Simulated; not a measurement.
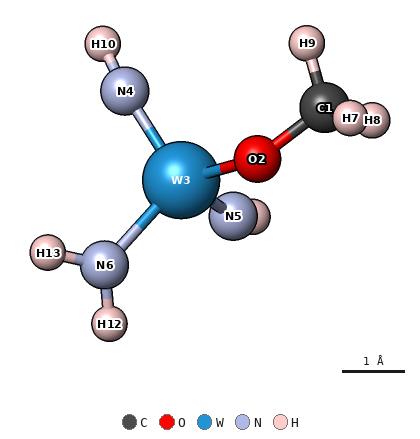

Fig. 1: The input geometry (ball-and-stick view, seen at a tilt; atoms are numbered from 1 in the order of the input). Sticks mark near contacts.

**CH$_{7}$N$_{3}$OW: molecular dynamics (part 1 of 2)**

The run: molecular dynamics of CH$_{7}$N$_{3}$OW, SMILES C[O][W](=[NH])(=[NH])[NH2]. Method and program: RKS PBE/def2-SVP.

The geometry comes from this level: PBE0-D4/def2-TZVP. Figures and captions count atoms from 1; the log counts them from 0 in places.

## Input
```yaml
crystal:
  periodic: [false, false, false]
  atoms:
    - {symbol: C, position_ang: [-0.414147, -2.012692, 1.203463]}
    - {symbol: O, position_ang: [-0.263369, -0.630829, 1.058675]}
    - {symbol: W, position_ang: [0.120906, 0.566345, -0.349353]}
    - {symbol: N, position_ang: [1.720109, 0.215509, -0.980570]}
    - {symbol: N, position_ang: [-1.136586, 0.440409, -1.566799]}
    - {symbol: N, position_ang: [0.131267, 2.407885, 0.308130]}
    - {symbol: H, position_ang: [-0.643733, -2.236217, 2.249115]}
    - {symbol: H, position_ang: [-1.233112, -2.384733, 0.577877]}
    - {symbol: H, position_ang: [0.506901, -2.537986, 0.927452]}
    - {symbol: H, position_ang: [2.413688, -0.043017, -1.662855]}
    - {symbol: H, position_ang: [-1.534248, 0.268337, -2.475512]}
    - {symbol: H, position_ang: [-0.646441, 3.037492, 0.188596]}
    - {symbol: H, position_ang: [0.978774, 2.909477, 0.521800]}
basis:
  gaussian: {orbitals: def2-SVP}
hamiltonian: {xc: {name: PBE}}
md: {timestep: 1 fs, n_steps: 50, ensemble: nvt_nose_hoover, temperature: 1500, initial_velocities: maxwell_boltzmann, seed: 709}
```

Run on 4 threads of Arm Neoverse V2, 23 GiB of memory available, shared host.

Run as:
```bash
dft run in.yaml --threads 4 --pin off --events-out ev --progress --plain --max-ram 11315MiB
```

## The program's output
```
Functional definition: PBE
  name "PBE"
  cite "Perdew, Burke & Ernzerhof, Phys. Rev. Lett. 77, 3865 (1996) doi:10.1103/PhysRevLett.77.3865"
  parent pbe
  parameter kappa = 0.804
  parameter beta = 0.06672455060314922
  exchange = pbe_x(kappa = kappa, mu = beta*pi^2/3)
  correlation = pbe_c(beta = beta)
1530 factors; their error is unknown
mean field evaluation 1: about -9452.2944 eV, gradient 1.2e2 eV
mean field evaluation 2: about -9266.2125 eV, gradient 2.8e2 eV
mean field evaluation 4: about -9481.4774 eV, gradient 3.2e1 eV
mean field evaluation 8: about -9483.4486 eV, gradient 9.7e-1 eV
mean field evaluation 16: about -9483.3857 eV, gradient 1.2e-2 eV
mean field -9483.38567467 eV, -348.5079954746 hartree, gradient 4.2e-5 eV, S^2 0.000000; 0 other end points of the search recorded, 0 dependent functions left out
the calculation of the forces begins
reference -9483.38574529 eV, -348.5079980695 hartree; 28, 28 occupied and 109, 109 virtual orbitals, 1530 factors
md step     0: t =     0.00 fs  T =  1500.0 K  F+E_penalty+E_count = -9483.38567467 eV  E_kin = 2.132790 eV  conserved = -9481.25288469 eV  (34 SCF iters)
these checks for a lower state are left out or cut short: starts, cluster_reference, orbital_swaps, neighbouring_geometries, increment
1530 factors; their error is unknown
mean field -9483.10774673 eV, -348.4977818112 hartree, gradient 2.4e-5 eV, S^2 0.000000; 0 other end points of the search recorded, 0 dependent functions left out
the calculation of the forces begins
reference -9483.10781745 eV, -348.4977844098 hartree; 28, 28 occupied and 109, 109 virtual orbitals, 1530 factors
md step     1: t =     1.00 fs  T =  1329.2 K  F+E_penalty+E_count = -9483.10774673 eV  E_kin = 1.889874 eV  conserved = -9481.21787768 eV  (42 SCF iters)
[... from here on the SCF iterations and repeated set-up lines of each step are left out, up to the last step ...]
md step     2: t =     2.00 fs  T =  1026.9 K  F+E_penalty+E_count = -9482.65091189 eV  E_kin = 1.460064 eV  conserved = -9481.19089730 eV  (35 SCF iters)
md step     3: t =     3.00 fs  T =   856.0 K  F+E_penalty+E_count = -9482.41399376 eV  E_kin = 1.217125 eV  conserved = -9481.19703474 eV  (34 SCF iters)
md step     4: t =     4.00 fs  T =   803.6 K  F+E_penalty+E_count = -9482.34752418 eV  E_kin = 1.142573 eV  conserved = -9481.20532033 eV  (36 SCF iters)
md step     5: t =     5.00 fs  T =   782.5 K  F+E_penalty+E_count = -9482.32038243 eV  E_kin = 1.112570 eV  conserved = -9481.20848039 eV  (35 SCF iters)
md step     6: t =     6.00 fs  T =   730.9 K  F+E_penalty+E_count = -9482.25815698 eV  E_kin = 1.039240 eV  conserved = -9481.21997252 eV  (36 SCF iters)
md step     7: t =     7.00 fs  T =   578.5 K  F+E_penalty+E_count = -9482.03364619 eV  E_kin = 0.822601 eV  conserved = -9481.21253118 eV  (37 SCF iters)
md step     8: t =     8.00 fs  T =   499.8 K  F+E_penalty+E_count = -9481.87575268 eV  E_kin = 0.710668 eV  conserved = -9481.16701978 eV  (36 SCF iters)
md step     9: t =     9.00 fs  T =   770.4 K  F+E_penalty+E_count = -9482.31131357 eV  E_kin = 1.095347 eV  conserved = -9481.21855335 eV  (36 SCF iters)
md step    10: t =    10.00 fs  T =  1044.4 K  F+E_penalty+E_count = -9482.71963782 eV  E_kin = 1.484972 eV  conserved = -9481.23830653 eV  (36 SCF iters)
md step    11: t =    11.00 fs  T =  1051.4 K  F+E_penalty+E_count = -9482.70709553 eV  E_kin = 1.494980 eV  conserved = -9481.21706727 eV  (36 SCF iters)
md step    12: t =    12.00 fs  T =   920.0 K  F+E_penalty+E_count = -9482.51039878 eV  E_kin = 1.308107 eV  conserved = -9481.20856427 eV  (37 SCF iters)
md step    13: t =    13.00 fs  T =   777.2 K  F+E_penalty+E_count = -9482.29426342 eV  E_kin = 1.105129 eV  conserved = -9481.19663737 eV  (36 SCF iters)
md step    14: t =    14.00 fs  T =   743.8 K  F+E_penalty+E_count = -9482.23954495 eV  E_kin = 1.057644 eV  conserved = -9481.19061118 eV  (36 SCF iters)
md step    15: t =    15.00 fs  T =   848.3 K  F+E_penalty+E_count = -9482.40794021 eV  E_kin = 1.206175 eV  conserved = -9481.21185599 eV  (37 SCF iters)
md step    16: t =    16.00 fs  T =   889.6 K  F+E_penalty+E_count = -9482.49111277 eV  E_kin = 1.264858 eV  conserved = -9481.23796118 eV  (37 SCF iters)
md step    17: t =    17.00 fs  T =   663.9 K  F+E_penalty+E_count = -9482.15127117 eV  E_kin = 0.943948 eV  conserved = -9481.22056707 eV  (37 SCF iters)
md step    18: t =    18.00 fs  T =   421.8 K  F+E_penalty+E_count = -9481.75192335 eV  E_kin = 0.599687 eV  conserved = -9481.16664023 eV  (37 SCF iters)
md step    19: t =    19.00 fs  T =   509.5 K  F+E_penalty+E_count = -9481.92793408 eV  E_kin = 0.724421 eV  conserved = -9481.21901131 eV  (36 SCF iters)
md step    20: t =    20.00 fs  T =   621.5 K  F+E_penalty+E_count = -9482.08692384 eV  E_kin = 0.883666 eV  conserved = -9481.22019403 eV  (36 SCF iters)
md step    21: t =    21.00 fs  T =   615.4 K  F+E_penalty+E_count = -9482.06048161 eV  E_kin = 0.874971 eV  conserved = -9481.20412397 eV  (36 SCF iters)
md step    22: t =    22.00 fs  T =   596.5 K  F+E_penalty+E_count = -9482.03316999 eV  E_kin = 0.848177 eV  conserved = -9481.20535474 eV  (35 SCF iters)
md step    23: t =    23.00 fs  T =   582.0 K  F+E_penalty+E_count = -9482.00923647 eV  E_kin = 0.827514 eV  conserved = -9481.20388912 eV  (36 SCF iters)
md step    24: t =    24.00 fs  T =   605.7 K  F+E_penalty+E_count = -9482.03005319 eV  E_kin = 0.861219 eV  conserved = -9481.19292656 eV  (35 SCF iters)
md step    25: t =    25.00 fs  T =   757.7 K  F+E_penalty+E_count = -9482.24936914 eV  E_kin = 1.077301 eV  conserved = -9481.19849306 eV  (36 SCF iters)
md step    26: t =    26.00 fs  T =   954.9 K  F+E_penalty+E_count = -9482.56361609 eV  E_kin = 1.357785 eV  conserved = -9481.23531050 eV  (35 SCF iters)
md step    27: t =    27.00 fs  T =   931.0 K  F+E_penalty+E_count = -9482.51708946 eV  E_kin = 1.323754 eV  conserved = -9481.22628506 eV  (37 SCF iters)
md step    28: t =    28.00 fs  T =   817.2 K  F+E_penalty+E_count = -9482.30643533 eV  E_kin = 1.161903 eV  conserved = -9481.18080074 eV  (37 SCF iters)
md step    29: t =    29.00 fs  T =   896.4 K  F+E_penalty+E_count = -9482.45451781 eV  E_kin = 1.274617 eV  conserved = -9481.21954098 eV  (37 SCF iters)
md step    30: t =    30.00 fs  T =   948.4 K  F+E_penalty+E_count = -9482.52294087 eV  E_kin = 1.348469 eV  conserved = -9481.21785506 eV  (37 SCF iters)
md step    31: t =    31.00 fs  T =   881.4 K  F+E_penalty+E_count = -9482.41136339 eV  E_kin = 1.253190 eV  conserved = -9481.20537585 eV  (36 SCF iters)
md step    32: t =    32.00 fs  T =   792.6 K  F+E_penalty+E_count = -9482.27598413 eV  E_kin = 1.126948 eV  conserved = -9481.19983881 eV  (35 SCF iters)
md step    33: t =    33.00 fs  T =   748.6 K  F+E_penalty+E_count = -9482.20785612 eV  E_kin = 1.064334 eV  conserved = -9481.19775053 eV  (34 SCF iters)
md step    34: t =    34.00 fs  T =   772.7 K  F+E_penalty+E_count = -9482.24268671 eV  E_kin = 1.098636 eV  conserved = -9481.20177858 eV  (34 SCF iters)
md step    35: t =    35.00 fs  T =   828.3 K  F+E_penalty+E_count = -9482.32787395 eV  E_kin = 1.177745 eV  conserved = -9481.21165924 eV  (34 SCF iters)
md step    36: t =    36.00 fs  T =   821.5 K  F+E_penalty+E_count = -9482.32691480 eV  E_kin = 1.168013 eV  conserved = -9481.22446476 eV  (34 SCF iters)
md step    37: t =    37.00 fs  T =   687.1 K  F+E_penalty+E_count = -9482.11409058 eV  E_kin = 0.976891 eV  conserved = -9481.20655799 eV  (36 SCF iters)
md step    38: t =    38.00 fs  T =   650.2 K  F+E_penalty+E_count = -9482.03026278 eV  E_kin = 0.924520 eV  conserved = -9481.17857652 eV  (36 SCF iters)
md step    39: t =    39.00 fs  T =   844.8 K  F+E_penalty+E_count = -9482.35342319 eV  E_kin = 1.201221 eV  conserved = -9481.22905241 eV  (36 SCF iters)
md step    40: t =    40.00 fs  T =   917.2 K  F+E_penalty+E_count = -9482.44701422 eV  E_kin = 1.304113 eV  conserved = -9481.22460680 eV  (36 SCF iters)
md step    41: t =    41.00 fs  T =   792.0 K  F+E_penalty+E_count = -9482.24293024 eV  E_kin = 1.126079 eV  conserved = -9481.20337404 eV  (35 SCF iters)
md step    42: t =    42.00 fs  T =   657.7 K  F+E_penalty+E_count = -9482.03285974 eV  E_kin = 0.935128 eV  conserved = -9481.18844758 eV  (36 SCF iters)
md step    43: t =    43.00 fs  T =   673.9 K  F+E_penalty+E_count = -9482.04838912 eV  E_kin = 0.958246 eV  conserved = -9481.18482640 eV  (36 SCF iters)
md step    44: t =    44.00 fs  T =   876.2 K  F+E_penalty+E_count = -9482.34346924 eV  E_kin = 1.245875 eV  conserved = -9481.19702859 eV  (36 SCF iters)
md step    45: t =    45.00 fs  T =  1125.1 K  F+E_penalty+E_count = -9482.72053027 eV  E_kin = 1.599669 eV  conserved = -9481.22656061 eV  (36 SCF iters)
md step    46: t =    46.00 fs  T =  1135.9 K  F+E_penalty+E_count = -9482.74943212 eV  E_kin = 1.615125 eV  conserved = -9481.24718573 eV  (36 SCF iters)
md step    47: t =    47.00 fs  T =   838.5 K  F+E_penalty+E_count = -9482.26023710 eV  E_kin = 1.192246 eV  conserved = -9481.18722507 eV  (36 SCF iters)
md step    48: t =    48.00 fs  T =   727.4 K  F+E_penalty+E_count = -9482.08620406 eV  E_kin = 1.034280 eV  conserved = -9481.17630604 eV  (36 SCF iters)
md step    49: t =    49.00 fs  T =   901.3 K  F+E_penalty+E_count = -9482.38315694 eV  E_kin = 1.281527 eV  conserved = -9481.23149608 eV  (36 SCF iters)
these checks for a lower state are left out or cut short: starts, cluster_reference, orbital_swaps, neighbouring_geometries, increment
1530 factors; their error is unknown
mean field -9482.37807950 eV, -348.4709670349 hartree, gradient 1.0e-5 eV, S^2 0.000000; 0 other end points of the search recorded, 0 dependent functions left out
the calculation of the forces begins
reference -9482.37814977 eV, -348.4709696174 hartree; 28, 28 occupied and 109, 109 virtual orbitals, 1530 factors
1530 factors; their error is unknown
mean field evaluation 448: about -9482.3781 eV, gradient 3.5e-4 eV
mean field -9482.37807950 eV, -348.4709670349 hartree, gradient 1.9e-5 eV, S^2 0.000000; 1 other end points of the search recorded, 0 dependent functions left out
the calculation of the forces begins
reference -9482.37814977 eV, -348.4709696174 hartree; 28, 28 occupied and 109, 109 virtual orbitals, 1530 factors
md step    50: t =    50.00 fs  T =   905.1 K  F+E_penalty+E_count = -9482.37807950 eV  E_kin = 1.286857 eV  conserved = -9481.22728756 eV  (35 SCF iters)
```

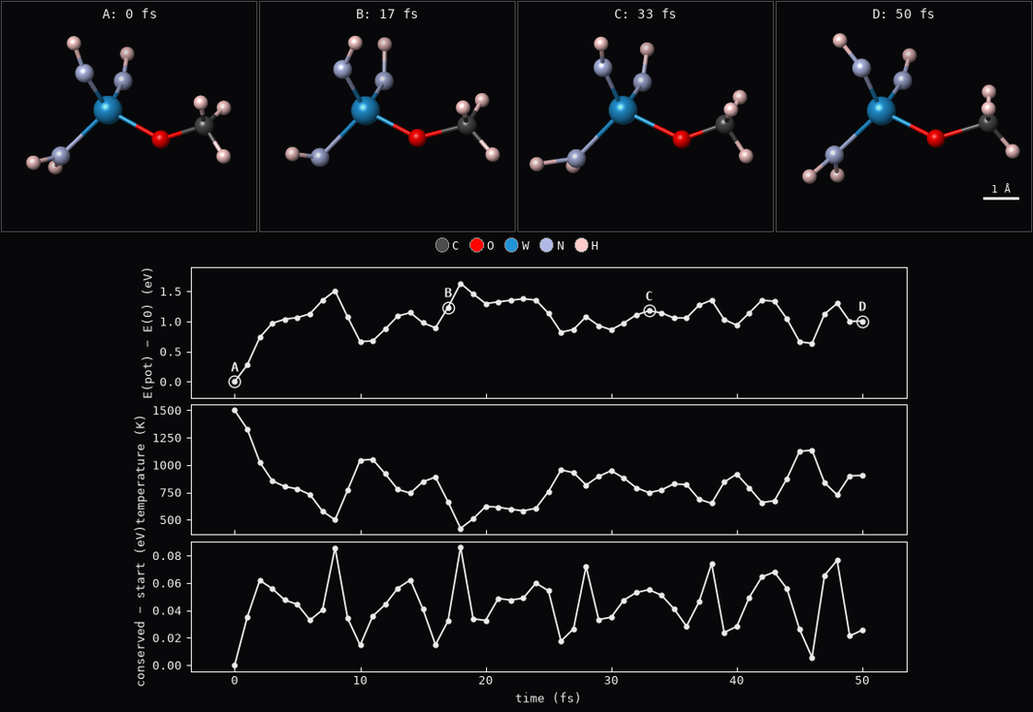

Fig. 2: Frames of the molecular dynamics (ball-and-stick, seen at a tilt) above the curves, on which the letters mark them. The trajectory kept here has 51 frames over 50 fs. The temperature starts at 1500 K, ranges from 422 to 1500 K and averages 842 K over the second half. The potential energy ends 1.008 eV above its first value. The conserved quantity stays within 0.086 eV. After an unweighted best fit of the last frame on the first, the root-mean-square displacement is 0.34 Å, and H7 has moved furthest (0.63 Å).

```
Total energy: -9482.37814977 eV, -348.4709696174 hartree
Atom 0 at    -0.699719    -2.152097     1.128398 Å, force     1.536318     3.205785    -0.572023 eV/Å
Atom 1 at    -0.146395    -0.666988     1.089736 Å, force    -0.989516    -1.817323     0.243992 eV/Å
Atom 2 at     0.160509     0.590959    -0.327753 Å, force    -2.741410    -2.055163    -1.586685 eV/Å
Atom 3 at     1.678082     0.127156    -1.143589 Å, force     0.045072     0.974513     0.563980 eV/Å
Atom 4 at    -1.201495     0.263986    -1.502345 Å, force     1.757841     1.014653     2.417884 eV/Å
Atom 5 at    -0.034176     2.498147     0.175312 Å, force     0.787188     2.144454     1.836960 eV/Å
Atom 6 at    -1.444167    -2.298646     1.951967 Å, force     0.479442     0.186821    -0.370305 eV/Å
Atom 7 at    -1.048841    -2.305653     0.108802 Å, force    -0.906406    -0.196029    -0.343314 eV/Å
Atom 8 at     0.239921    -2.702499     1.161277 Å, force     0.243692    -0.697181     0.721145 eV/Å
Atom 9 at     2.214999     0.291456    -1.989939 Å, force     0.346745    -0.307626    -0.365569 eV/Å
Atom 10 at    -1.706083     0.047165    -2.347062 Å, force    -0.107533    -0.198540    -0.702156 eV/Å
Atom 11 at    -0.926224     2.990650     0.390532 Å, force     0.000841    -0.714126    -0.615851 eV/Å
Atom 12 at     0.620438     3.161800     0.728148 Å, force    -0.452274    -1.540237    -1.228056 eV/Å
Dipole moment:    -0.228651     0.018163     0.042830 e Å
```

## Trajectory as extended XYZ (Å, eV, eV/Å), 16 of the 51 frames kept, from step=0 to step=50
```
13
Properties=species:S:1:pos:R:3:forces:R:3 step=0 time_fs=0.0 energy=-9483.38567 temperature=1500.0
C    -0.4141   -2.0127    1.2035    0.0332   0.3689  -0.0040
O    -0.2634   -0.6308    1.0587   -0.0844  -0.1068   0.3860
W     0.1209    0.5663   -0.3494   -0.1173   0.3579   0.7095
N     1.7201    0.2155   -0.9806    0.4706  -0.0156   0.0004
N    -1.1366    0.4404   -1.5668   -0.4311   0.0552  -0.1828
N     0.1313    2.4079    0.3081   -0.0334  -0.4109   0.0038
H    -0.6437   -2.2362    2.2491   -0.1298  -0.1848   0.5642
H    -1.2331   -2.3847    0.5779   -0.4429  -0.2744  -0.3159
H     0.5069   -2.5380    0.9275    0.4774  -0.3553  -0.1308
H     2.4137   -0.0430   -1.6629    0.5307  -0.2001  -0.4808
H    -1.5342    0.2683   -2.4755   -0.3216  -0.1323  -0.6576
H    -0.6464    3.0375    0.1886   -0.5307   0.4928  -0.0597
H     0.9788    2.9095    0.5218    0.5793   0.4053   0.1675
13
Properties=species:S:1:pos:R:3:forces:R:3 step=3 time_fs=3.0 energy=-9482.41399 temperature=856.0
C    -0.4118   -1.9726    1.1797    1.1902  -2.5210   1.7040
O    -0.2738   -0.6780    1.0616    1.1697   4.7415  -1.3402
W     0.1275    0.5699   -0.3452   -1.9782  -0.8447  -0.1392
N     1.7066    0.2209   -0.9966    0.6166  -0.1604  -0.1015
N    -1.1764    0.4321   -1.5762    0.7148   0.0358   0.5711
N     0.1037    2.3732    0.3054    2.0138   5.5320   0.7141
H    -0.7138   -2.0653    2.2164   -0.1270  -1.2564   1.0959
H    -1.1909   -2.3357    0.5954   -2.2470  -1.2256  -1.7008
H     0.4849   -2.6093    0.9424    0.0589   0.2371   0.2283
H     2.3508   -0.2151   -1.6304    0.7374  -0.2315  -0.5555
H    -1.4289    0.1947   -2.5337   -0.1755  -0.0486  -0.2558
H    -0.6610    3.1228    0.1349    1.1753  -1.6192   0.2755
H     1.0641    3.0617    0.4634   -3.1492  -2.6390  -0.4959
```

Run time: the run behind this (13 atoms in its input) needed 85 s (wall time) on 4 threads of Arm Neoverse V2. The machine was shared with other jobs. The program was a development build.
